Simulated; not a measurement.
## O_i (6-fold void) (−1) in a 56-atom cell of Na2WO4 (Fd-3m)

How does the lattice of Na2WO4 (Fd-3m) respond to O_i (6-fold void) at charge −1, and which states lie at the filling edge? The model is a cell of 56 host atoms with 1 O put in.

Program: an electronic-structure code. Level of theory: plane-wave PAW DFT, PBEsol; relaxation and single points of a defect supercell at fixed charge in a uniform background. Results are calculated unless marked as measured.

**1. The structure**

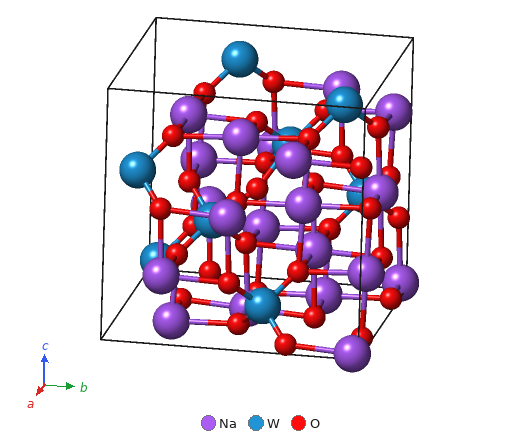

Start, viewed slightly off an axis; sodium purple, tungsten blue, oxygen red. Some periodic images of atoms are drawn too.

The cell holds 57 atoms: 16 Na, 8 W and 33 O. Its edges and angles: a = 9.109 Å, b = 9.109 Å, c = 9.109 Å, α = 90.0°, β = 90.0°, γ = 90.0°. It derives from Na2WO4 (space group Fd-3m). Nearest the centre at fractional (0.625, 0.398, 0.352): O57 at 0.00 Å, O31 at 1.99 Å, O52 at 1.99 Å, W19 at 1.99 Å, W24 at 1.99 Å, O39 at 2.20 Å, O53 at 2.20 Å, O47 at 2.39 Å. The cell carries charge −1.

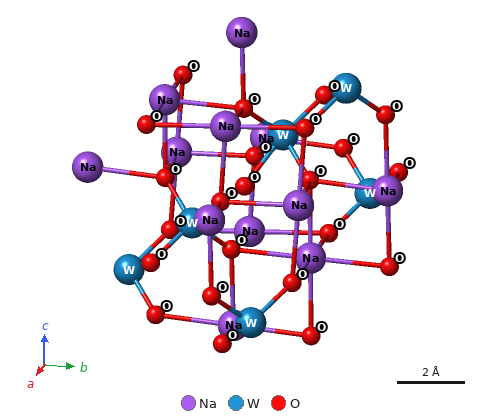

The atoms within 5 Å of the centre.

Known beforehand: the electronic dielectric constant, 2.87, and the static one, 6.09, from a response run on this crystal (DFPT, PBEsol) at that run's own cell.

The cell's shortest repeat is 9.1 Å.

Spin is on, and the cell's moment is fixed at 1 μB.

**2. Geometry, PBEsol**

Each atom starts 0.05 Å or so off its site in a random direction: a symmetric start keeps its symmetry, and would miss off-centre moves and Jahn–Teller distortions. Forces are taken at one point at (¼, ¼, ¼). The cell holds 1 electron more than the neutral one, with a uniform background that keeps it neutral on the whole. The electron count is odd, so at least one spin is unpaired; this run locks the moment at 1 μB.

qm1_M1.relax/input.yaml reads:

```yaml
crystal:
  lattice:
    - [9.1091061, 0.0, 0.0]
    - [0.0, 9.1091061, 0.0]
    - [0.0, 0.0, 9.1091061]
  atoms:
    - { symbol: Na, position: [0.125, 0.375, 0.375] }
    - { symbol: Na, position: [0.125, 0.875, 0.875] }
    - { symbol: Na, position: [0.625, 0.375, 0.875] }
    - { symbol: Na, position: [0.625, 0.875, 0.375] }
    - { symbol: Na, position: [0.375, 0.125, 0.375] }
    - { symbol: Na, position: [0.375, 0.625, 0.875] }
    - { symbol: Na, position: [0.875, 0.125, 0.875] }
    - { symbol: Na, position: [0.875, 0.625, 0.375] }
    - { symbol: Na, position: [0.375, 0.375, 0.125] }
    - { symbol: Na, position: [0.375, 0.875, 0.625] }
    - { symbol: Na, position: [0.875, 0.375, 0.625] }
    - { symbol: Na, position: [0.875, 0.875, 0.125] }
    - { symbol: Na, position: [0.125, 0.125, 0.125] }
    - { symbol: Na, position: [0.125, 0.625, 0.625] }
    - { symbol: Na, position: [0.625, 0.125, 0.625] }
    - { symbol: Na, position: [0.625, 0.625, 0.125] }
    - { symbol: W, position: [0.25, 0.25, 0.75] }
    - { symbol: W, position: [0.25, 0.75, 0.25] }
    - { symbol: W, position: [0.75, 0.25, 0.25] }
    - { symbol: W, position: [0.75, 0.75, 0.75] }
    - { symbol: W, position: [0.0, 0.0, 0.5] }
    - { symbol: W, position: [0.0, 0.5, 0.0] }
    - { symbol: W, position: [0.5, 0.0, 0.0] }
    - { symbol: W, position: [0.5, 0.5, 0.5] }
    - { symbol: O, position: [0.36328797, 0.13671203, 0.63671203] }
    - { symbol: O, position: [0.36328797, 0.63671203, 0.13671203] }
    - { symbol: O, position: [0.86328797, 0.13671203, 0.13671203] }
    - { symbol: O, position: [0.86328797, 0.63671203, 0.63671203] }
    - { symbol: O, position: [0.13671203, 0.36328797, 0.63671203] }
    - { symbol: O, position: [0.13671203, 0.86328797, 0.13671203] }
    - { symbol: O, position: [0.63671203, 0.36328797, 0.13671203] }
    - { symbol: O, position: [0.63671203, 0.86328797, 0.63671203] }
    - { symbol: O, position: [0.13671203, 0.13671203, 0.86328797] }
    - { symbol: O, position: [0.13671203, 0.63671203, 0.36328797] }
    - { symbol: O, position: [0.63671203, 0.13671203, 0.36328797] }
    - { symbol: O, position: [0.63671203, 0.63671203, 0.86328797] }
    - { symbol: O, position: [0.36328797, 0.36328797, 0.86328797] }
    - { symbol: O, position: [0.36328797, 0.86328797, 0.36328797] }
    - { symbol: O, position: [0.86328797, 0.36328797, 0.36328797] }
    - { symbol: O, position: [0.86328797, 0.86328797, 0.86328797] }
    - { symbol: O, position: [0.38671203, 0.11328797, 0.11328797] }
    - { symbol: O, position: [0.38671203, 0.61328797, 0.61328797] }
    - { symbol: O, position: [0.88671203, 0.11328797, 0.61328797] }
    - { symbol: O, position: [0.88671203, 0.61328797, 0.11328797] }
    - { symbol: O, position: [0.11328797, 0.38671203, 0.11328797] }
    - { symbol: O, position: [0.11328797, 0.88671203, 0.61328797] }
    - { symbol: O, position: [0.61328797, 0.38671203, 0.61328797] }
    - { symbol: O, position: [0.61328797, 0.88671203, 0.11328797] }
    - { symbol: O, position: [0.11328797, 0.11328797, 0.38671203] }
    - { symbol: O, position: [0.11328797, 0.61328797, 0.88671203] }
    - { symbol: O, position: [0.61328797, 0.11328797, 0.88671203] }
    - { symbol: O, position: [0.61328797, 0.61328797, 0.38671203] }
    - { symbol: O, position: [0.38671203, 0.38671203, 0.38671203] }
    - { symbol: O, position: [0.38671203, 0.88671203, 0.88671203] }
    - { symbol: O, position: [0.88671203, 0.38671203, 0.88671203] }
    - { symbol: O, position: [0.88671203, 0.88671203, 0.38671203] }
  supercell: [1, 1, 1]
  defects:
    - { interstitial: { symbol: O, position: [0.625, 0.398085, 0.351915] } }
total_charge: -1
basis:
  ecutwfc: 420
  xc_grid: 2
hamiltonian:
  xc: pbesol
kpoints:
  mp_grid: { grid: [1, 1, 1], shift: [0.25, 0.25, 0.25] }
magnetization:
  spin_polarized: true
  initial_magnetization: 1
  spin_locking: { lock_magnetization: hard }
scf:
  occupations: { method: fixed }
  max_iter: 100
output:
  forces: true
  charged_corrections: { epsilon: 2.87, static_epsilon: 6.09 }
relax:
  f_tol: 0.02
  max_steps: 80
  random_displacement: { amplitude: 0.05, seed: 8673 }
checkpoint:
  write: "../qm1_M1.relax.run"
  compress: false
  write_wavefunctions: true
  write_every: 100000
```

The run is started by

```bash
$ dft run input.yaml --threads 4 --pin off --max-ram 7536MiB --backend cpu --events-out ev --progress --plain --runs-dir out
```

Numbers of over 12 decimals in the logs are rounded to 6 here.

The program printed:

```text
[... repeated set-up lines and file paths are left out, and long positions are rounded to six places ...]
Engine: dft, aarch64-unknown-linux-gnu
Pseudopotentials: kind: paw
Pseudopotential: Na, paw, valence charge 9, recommended cutoff 420 eV (normal), Na.paw
Pseudopotential: W, paw, valence charge 14, recommended cutoff 420 eV (normal), W.paw
Pseudopotential: O, paw, valence charge 6, recommended cutoff 420 eV (normal), O.paw
Functional definition: PBEsol
  exchange = pbesol_x
  correlation = pbesol_c
Crystal: 57 atoms, lattice volume = 755.835 Å³
Basis set: ecut = 420 eV, 14771 PW (Γ), exchange–correlation on 128×128×128 points (8 copies of the dense FFT grid, shifted against one another)
Bands: 285, of which v1, the nominal top of the filled ones, is band 228 counted from 1 (227 counted from 0)
Symmetry: 1 space group operations
k-points: 1
Non-local potential: Na, projectors of the file, l = 0: 3, l = 1: 2, l = 2: 1
Non-local potential: W, projectors of the file, l = 0: 3, l = 1: 2, l = 2: 2, l = 3: 1
Non-local potential: O, projectors of the file, l = 0: 2, l = 1: 2, l = 2: 1
PAW form: soft (Blöchl's): semilocal exchange-correlation on the pseudo side does not see the compensation charge
PAW frozen core: Na, regenerated for the run's functional, and the local potential with it (the file was generated under x = pbe(κ = 0.804, μ = 0.219515), c = pbe(β = 0.066725))
PAW frozen core: W, regenerated for the run's functional, and the local potential with it (the file was generated under x = pbe(κ = 0.804, μ = 0.219515), c = pbe(β = 0.066725))
PAW frozen core: O, regenerated for the run's functional, and the local potential with it (the file was generated under x = pbe(κ = 0.804, μ = 0.219515), c = pbe(β = 0.066725))
PAW one-centre angular grid: Na, 110 points (default); XC on 64 Gauss nodes
PAW one-centre angular grid: W, 590 points (default); XC on 64 Gauss nodes
PAW one-centre angular grid: O, 110 points (default); XC on 64 Gauss nodes
Initial density: superposition of atomic densities (chi_scale 0.1, normalization cell, long waves kept (reshape's long-wave potential 0.30 eV rms))
Starting moments: Σ|m| = 1 μB on 57 of 57 sites
Initial wavefunctions: pseudopotential atomic-orbital guess
Functional: x = pbesol(κ = 0.804, μ = 0.123457), c = pbesol(β = 0.046)
SCF iter   1: F=—  HF=-124253.127707 eV  |F-HF|=—  |Δ(HF+E_count)|=         —  Δρ=5.91e-2 (↑5.56e-2 ↓5.91e-2)  dr2=1.86e2  dr2_m=7.16e-1  M=1.000 μB ∫|m|=1.057 μB  β_m=0.30  ethr=3.10e-3  ⟨swp⟩=5.0  Hψ=1462  notcnv=0  defer=106
preconditioner: auto → Resta (q_TF=auto, 2.507 Å⁻¹)  ε∞=3.8  [insulator: Δε(μ)=0.217 eV  Ē_g=13.110 eV  n_scr=202 (ndim 8)  ℏωp=21.9 eV  f_vac=0.000  ε∞_Penn≈3.8]
spin=Collinear: Resta preconditioning applied to the charge; magnetization (m = ρ↑ − ρ↓) channel mixes plain (no charge-response kernel on spin).
SCF iter   2: F=—  HF=-124216.039405 eV  |F-HF|=—  |Δ(HF+E_count)|=    3.71e1  Δρ=3.30e-2 (↑3.13e-2 ↓3.30e-2)  dr2=5.28e1  dr2_m=4.00e-1  M=1.000 μB ∫|m|=1.079 μB  β_m=0.44  ethr=3.10e-3  ⟨swp⟩=3.0  Hψ=999  notcnv=0  defer=99
SCF iter   3: F=—  HF=-124201.160353 eV  |F-HF|=—  |Δ(HF+E_count)|=    1.49e1  Δρ=1.27e-2 (↑1.16e-2 ↓1.27e-2)  dr2=5.71e0  dr2_m=8.76e-2  M=1.000 μB ∫|m|=1.106 μB  β_m=0.56  ethr=3.10e-3  ⟨swp⟩=3.0  Hψ=984  notcnv=0  defer=106
SCF iter   4: F=—  HF=-124199.241020 eV  |F-HF|=—  |Δ(HF+E_count)|=    1.92e0  Δρ=5.30e-3 (↑5.30e-3 ↓5.00e-3)  dr2=1.14e0  dr2_m=6.63e-3  M=1.000 μB ∫|m|=1.119 μB  β_m=0.65  ethr=1.25e-3  ⟨swp⟩=2.0  Hψ=703  notcnv=0  defer=106
SCF iter   5: F=—  HF=-124198.991833 eV  |F-HF|=—  |Δ(HF+E_count)|=   2.49e-1  Δρ=4.49e-3 (↑3.42e-3 ↓4.49e-3)  dr2=4.49e-1  dr2_m=5.84e-3  M=1.000 μB ∫|m|=1.134 μB  β_m=0.56  ethr=2.50e-4  ⟨swp⟩=2.5  Hψ=870  notcnv=0  defer=111
SCF iter   6: F=—  HF=-124198.920076 eV  |F-HF|=—  |Δ(HF+E_count)|=   7.18e-2  Δρ=1.30e-3 (↑1.15e-3 ↓1.30e-3)  dr2=3.52e-2  dr2_m=4.95e-4  M=1.000 μB ∫|m|=1.128 μB  β_m=0.62  ethr=9.87e-5  ⟨swp⟩=3.0  Hψ=728  notcnv=0  defer=111
SCF iter   7: F=—  HF=-124198.927251 eV  |F-HF|=—  |Δ(HF+E_count)|=   7.17e-3  Δρ=9.11e-4 (↑6.21e-4 ↓9.11e-4)  dr2=1.43e-2  dr2_m=4.79e-4  M=1.000 μB ∫|m|=1.127 μB  β_m=0.59  ethr=7.73e-6  ⟨swp⟩=2.5  Hψ=870  notcnv=0  defer=111
SCF iter   8: F=—  HF=-124198.928837 eV  |F-HF|=—  |Δ(HF+E_count)|=   1.59e-3  Δρ=1.95e-4 (↑1.80e-4 ↓1.95e-4)  dr2=1.06e-3  dr2_m=4.76e-6  M=1.000 μB ∫|m|=1.127 μB  β_m=0.56  ethr=3.15e-6  ⟨swp⟩=2.0  Hψ=722  notcnv=0  defer=111
SCF iter   9: F=—  HF=-124198.930729 eV  |F-HF|=—  |Δ(HF+E_count)|=   1.89e-3  Δρ=8.42e-5 (↑7.89e-5 ↓8.42e-5)  dr2=1.37e-4  dr2_m=2.45e-6  M=1.000 μB ∫|m|=1.127 μB  β_m=0.66  ethr=2.32e-7  ⟨swp⟩=2.0  Hψ=673  notcnv=0  defer=107
SCF iter  10: F=—  HF=-124198.930822 eV  |F-HF|=—  |Δ(HF+E_count)|=   9.29e-5  Δρ=4.58e-5 (↑4.15e-5 ↓4.58e-5)  dr2=4.19e-5  dr2_m=6.07e-7  M=1.000 μB ∫|m|=1.127 μB  β_m=0.67  ethr=3.02e-8  ⟨swp⟩=2.0  Hψ=721  notcnv=0  defer=107
SCF iter  11: F=-124198.930835 eV  HF=-124198.930837 eV  |F-HF|=1.37e-6  |Δ(HF+E_count)|=   1.53e-5  Δρ=1.65e-5 (↑1.26e-5 ↓1.65e-5)  dr2=5.52e-6  dr2_m=2.17e-7  M=1.000 μB ∫|m|=1.127 μB  ethr=2.20e-9  ⟨swp⟩=2.0  Hψ=1645  notcnv=0
SCF 1 converged in 11 iterations: F = -124198.930835 eV  dr2 = 5.52e-6
  greatest PAW one-centre occupation: 1.000 electrons in one spin orbital (limit 2), on the W atom at site 20 (counted from 0), in its partial waves of l = 0
relax step   1: F+E_penalty+E_count = -124198.93083547 eV  Δ(F+E_penalty+E_count) = +0.000e0 eV  max|allowed force component| = 5.468e0 eV/Å  Δτ_max = 0.0000 Å  (11 SCF iters, dr2 threshold 1.00e-5 eV, accepted)
[... the SCF cycles and remarks between the steps are left out from here to the last step ...]
relax step   2: F+E_penalty+E_count = -124201.76233478 eV  Δ(F+E_penalty+E_count) = -2.831e0 eV  max|allowed force component| = 2.116e0 eV/Å  Δτ_max = 0.1948 Å  (8 SCF iters, dr2 threshold 1.00e-4 eV, accepted)
relax step   3: F+E_penalty+E_count = -124202.58735972 eV  Δ(F+E_penalty+E_count) = -8.250e-1 eV  max|allowed force component| = 5.720e-1 eV/Å  Δτ_max = 0.1949 Å  (8 SCF iters, dr2 threshold 1.00e-4 eV, accepted)
relax step   4: F+E_penalty+E_count = -124202.75424778 eV  Δ(F+E_penalty+E_count) = -1.669e-1 eV  max|allowed force component| = 3.331e-1 eV/Å  Δτ_max = 0.0890 Å  (8 SCF iters, dr2 threshold 2.39e-5 eV, accepted)
relax step   5: F+E_penalty+E_count = -124202.86762564 eV  Δ(F+E_penalty+E_count) = -1.134e-1 eV  max|allowed force component| = 4.780e-1 eV/Å  Δτ_max = 0.2000 Å  (9 SCF iters, dr2 threshold 8.11e-6 eV, accepted)
[...]
relax step  16: F+E_penalty+E_count = -124203.16368248 eV  Δ(F+E_penalty+E_count) = -1.874e-4 eV  max|allowed force component| = 2.738e-2 eV/Å  Δτ_max = 0.0062 Å  (7 SCF iters, accepted)
relax step  17: F+E_penalty+E_count = -124203.16312991 eV  Δ(F+E_penalty+E_count) = +5.526e-4 eV  max|allowed force component| = 1.073e-1 eV/Å  Δτ_max = 0.0190 Å  (9 SCF iters, rejected (line search))
SCF iter   1: F=—  HF=-124203.161385 eV  |F-HF|=—  |Δ(HF+E_count)|=         —  Δρ=7.21e-4 (↑3.80e-4 ↓7.21e-4)  dr2=1.87e-3  dr2_m=1.31e-3  M=1.000 μB ∫|m|=1.165 μB  β_m=0.30  ethr=4.06e-6  ⟨swp⟩=5.0  Hψ=1152  notcnv=0  defer=110
SCF iter   2: F=—  HF=-124203.161604 eV  |F-HF|=—  |Δ(HF+E_count)|=   2.19e-4  Δρ=4.93e-4 (↑2.90e-4 ↓4.93e-4)  dr2=7.34e-4  dr2_m=6.84e-4  M=1.000 μB ∫|m|=1.165 μB  β_m=0.57  ethr=4.11e-7  ⟨swp⟩=2.0  Hψ=840  notcnv=0  defer=97
SCF iter   3: F=—  HF=-124203.162070 eV  |F-HF|=—  |Δ(HF+E_count)|=   4.66e-4  Δρ=2.75e-4 (↑1.04e-4 ↓2.75e-4)  dr2=8.36e-4  dr2_m=1.14e-4  M=1.000 μB ∫|m|=1.165 μB  β_m=0.50  ethr=1.61e-7  ⟨swp⟩=2.0  Hψ=840  notcnv=0  defer=94
SCF iter   4: F=—  HF=-124203.162006 eV  |F-HF|=—  |Δ(HF+E_count)|=   6.37e-5  Δρ=4.64e-5 (↑4.64e-5 ↓3.55e-5)  dr2=2.26e-5  dr2_m=4.07e-6  M=1.000 μB ∫|m|=1.165 μB  β_m=0.52  ethr=1.61e-7  ⟨swp⟩=2.0  Hψ=710  notcnv=0  defer=94
SCF iter   5: F=—  HF=-124203.163822 eV  |F-HF|=—  |Δ(HF+E_count)|=   1.82e-3  Δρ=4.02e-5 (↑1.78e-5 ↓4.02e-5)  dr2=1.15e-5  dr2_m=4.07e-6  M=1.000 μB ∫|m|=1.165 μB  β_m=0.61  ethr=4.96e-9  ⟨swp⟩=2.0  Hψ=736  notcnv=0  defer=94
SCF iter   6: F=—  HF=-124203.163823 eV  |F-HF|=—  |Δ(HF+E_count)|=   8.00e-7  Δρ=1.15e-5 (↑7.72e-6 ↓1.15e-5)  dr2=1.54e-6  dr2_m=3.36e-7  M=1.000 μB ∫|m|=1.165 μB  β_m=0.59  ethr=2.53e-9  ⟨swp⟩=2.0  Hψ=710  notcnv=0  defer=94
SCF iter   7: F=—  HF=-124203.163823 eV  |F-HF|=—  |Δ(HF+E_count)|=   4.35e-9  Δρ=3.97e-6 (↑3.10e-6 ↓3.97e-6)  dr2=2.00e-7  dr2_m=4.80e-8  M=1.000 μB ∫|m|=1.165 μB  β_m=0.64  ethr=3.39e-10  ⟨swp⟩=2.0  Hψ=732  notcnv=0  defer=94
iter 8 did not close the SCF: its close was put off for a magnetic moment that had not settled (scf_convergence_deferred on its scf_iter line)
SCF iter   8: F=-124203.163823 eV  HF=-124203.163823 eV  |F-HF|=7.23e-9  |Δ(HF+E_count)|=   3.10e-8  Δρ=1.21e-6 (↑1.03e-6 ↓1.21e-6)  dr2=2.69e-8  dr2_m=2.63e-9  M=1.000 μB ∫|m|=1.165 μB  β_m=0.67  ethr=2.20e-11  ⟨swp⟩=3.5  Hψ=1498  notcnv=0
SCF iter   9: F=-124203.163823 eV  HF=-124203.163823 eV  |F-HF|=5.78e-9  |Δ(HF+E_count)|=   5.91e-9  Δρ=6.33e-7 (↑6.16e-7 ↓6.33e-7)  dr2=1.07e-8  dr2_m=3.07e-10  M=1.000 μB ∫|m|=1.165 μB  ethr=5.92e-12  ⟨swp⟩=1.0  Hψ=1367  notcnv=0
SCF 18 converged in 9 iterations: F = -124203.163823 eV  dr2 = 1.07e-8
relax step  18: F+E_penalty+E_count = -124203.16382293 eV  Δ(F+E_penalty+E_count) = -1.404e-4 eV  max|allowed force component| = 1.100e-2 eV/Å  Δτ_max = 0.0068 Å  (9 SCF iters, accepted)
NSCF: frozen V_eff on 1 k-points
the band table was solved once a step of the walk had ended and its energy, with any forces and stress, was formed, with the checks that follow a solve (2269 applications of the Hamiltonian). They found nothing against the state; [...]
SCF converged after 9 iterations
Stability checked in part: among states of this total moment the steps that led to this state did not find it unstable. No probe was made; neither looks for a lower state of another moment (fixed_total_moment; see scf.lower_state_search)
Magnetization: 1.0000 μB (228.0000 up, 227.0000 down)
Absolute magnetization: 1.1671 μB (∫|ρ↑−ρ↓|, with the PAW one-centre terms)
Spin contamination: 0.0059 ħ² per cell (⟨S²⟩ above its minimum at these occupations)
Per-site moments (μB) at R_I (Å): [(1.1497254245562664e-5, 0.920530), (5.466169450495988e-6, 0.974328), (0.000154361, 0.928352), [... 54 left out ...]
Free energy (F): -124203.163823 eV
Harris-Foulkes:  -124203.163823 eV  (|F-HF|=5.78e-9)
Internal energy: -124203.163823 eV  (E = F + TS)
E sigma→0 (E₀):  -124203.163823 eV
Fermi energy:    5.875432 (↑ 5.875432, ↓ 5.478688) eV
--- Per-component energies (eV) ---
  E_band       = -5761.222575
  E_kinetic    = 11282.278937
  E_local      = -40374.487703  (includes V_loc(G=0)·N_el)
  E_nonlocal   = 3471.484216
  E_hartree    = 14220.226892
  E_xc         = -5132.521844
  E_vxc        = -5775.596871  (∫ρ·V_xc dr)
  E_paw        = -76563.654511  (= ΣΔE_a)
  E_vpaw       = -2805.436821  (= ΣTr[D̂ρ^β])
  E_aug_tail   = 0.080829  (compensation charges beyond the density's cutoff)
  E_ewald      = -31110.384578
  E_core_change = 3.813939  (= ΣΔE_core)
  E_smearing   = -0.000000  (= −TS)
  E_closure    = 0.000000  (closes the sum)
  E_deformation_potential = -14.368660  (in the stress; not in F)
  Σ components = -124203.163823   (vs F -124203.163823, Δ=0.00e0)
--- Forces (eV/Å), atoms counted from 1 ---
  atom   1  Na    -0.00012458     0.00022834     0.00026045
  atom   2  Na     0.00038163    -0.00025107    -0.00013887
  [... 13 atoms left out ...]
  atom  16  Na     0.00007774    -0.00120091     0.00139815
  [... 2 atoms left out ...]
  atom  19  W      0.00023075     0.01099951    -0.00177699
  [... 4 atoms left out ...]
  atom  24  W      0.00203966    -0.00000539     0.00054067
  [... 6 atoms left out ...]
  atom  31  O      0.00313098    -0.00209828     0.00435075
  [... 3 atoms left out ...]
  atom  35  O      0.00059251     0.00123490    -0.00013955
  [... 3 atoms left out ...]
  atom  39  O     -0.00495339    -0.00486817    -0.00458966
  [... 7 atoms left out ...]
  atom  47  O     -0.00039468     0.00032014    -0.00087958
  [... 4 atoms left out ...]
  atom  52  O     -0.00135245    -0.00133248    -0.00137167
  atom  53  O     -0.00181399     0.00107835    -0.00035862
  [... 3 atoms left out ...]
  atom  57  O      0.00385232    -0.00295433     0.00124258
  max |Σ_I F_I| component: 7.27e-5 eV/Å
--- Charged-cell corrections in eV (Makov–Payne, q = -1.000 e, ε = 6.090) ---
  F (periodic)     = -124203.163823  (uncorrected; the corrections below are reported, never added to it)
  E_corr1          = +0.368242  (monopole, q²α_M/2εL)
  F Makov-Payne    = -124202.795581  (F + E_corr1; no measured alignment; for a localised charge, not one spread in a band: unchecked)
  no potential alignment in this run, which stands beside a crystal: run the host's input off dft write-host-input, and read the two finished runs by dft place-levels (neither reads a slab, a wire or a sheet, whose cell leaves a vacuum)
--- Band table (eV) ---
  k-point 0 ↑: bands = ["-68.4771", "-68.4598", "-68.4598", "-68.4444", [... 277 left out ...] "14.6745", "14.8065", "14.9053", "14.9892"]
  k-point 0 ↓: bands = ["-68.4770", "-68.4598", "-68.4598", "-68.4444", [... 277 left out ...] "14.6811", "14.8110", "14.9083", "14.9943"]
--- Relaxed structure (18 steps of the walk, 15 accepted, 0 SCFs on fresh bases) ---
  F+E_penalty+E_count = -124203.16382293 eV   max|allowed force component| = 1.100e-2 eV/Å
  atoms:
    - { symbol: Na, position: [0.125164, 0.374892, 0.375049] }
    - { symbol: Na, position: [0.124744, 0.876322, 0.876356] }
    [... 13 atoms left out ...]
    - { symbol: Na, position: [0.622427, 0.633298, 0.129433] }
    [... 2 atoms left out ...]
    - { symbol: W, position: [0.746776, 0.253608, 0.261235] }
    [... 4 atoms left out ...]
    - { symbol: W, position: [0.503545, 0.497771, 0.486747] }
    [... 6 atoms left out ...]
    - { symbol: O, position: [0.634840, 0.298098, 0.092983] }
    [... 3 atoms left out ...]
    - { symbol: O, position: [0.640611, 0.132709, 0.373878] }
    [... 3 atoms left out ...]
    - { symbol: O, position: [0.881409, 0.350611, 0.371699] }
    [... 7 atoms left out ...]
    - { symbol: O, position: [0.616760, 0.385801, 0.602921] }
    [... 4 atoms left out ...]
    - { symbol: O, position: [0.604497, 0.651784, 0.412298] }
    - { symbol: O, position: [0.369943, 0.388277, 0.388973] }
    [... 3 atoms left out ...]
    - { symbol: O, position: [0.629783, 0.435039, 0.281332] }
```

It took 6.9 min on 4 threads of Arm Neoverse V1, shared host; peak memory 2.5 GiB; 27 min of CPU time.

(Continued in part 2 of 2.)

[Logs are printed without paths, hosts, clocks, repeated set-up lines and the standing remarks that a program may print on its own settings, such as how far it seeks lower states.]

[Hosts, paths, dates, database ids (printed as entryN), source tags and the programs' standing remarks are cut or masked in the printed files.]

[A defect's name tells the site on which it was built; relaxed atoms can leave that site.]

[For some hosts the program warned that the k-mesh of the response run may be too coarse for force constants and the static dielectric constant; such warnings are not shown here.]
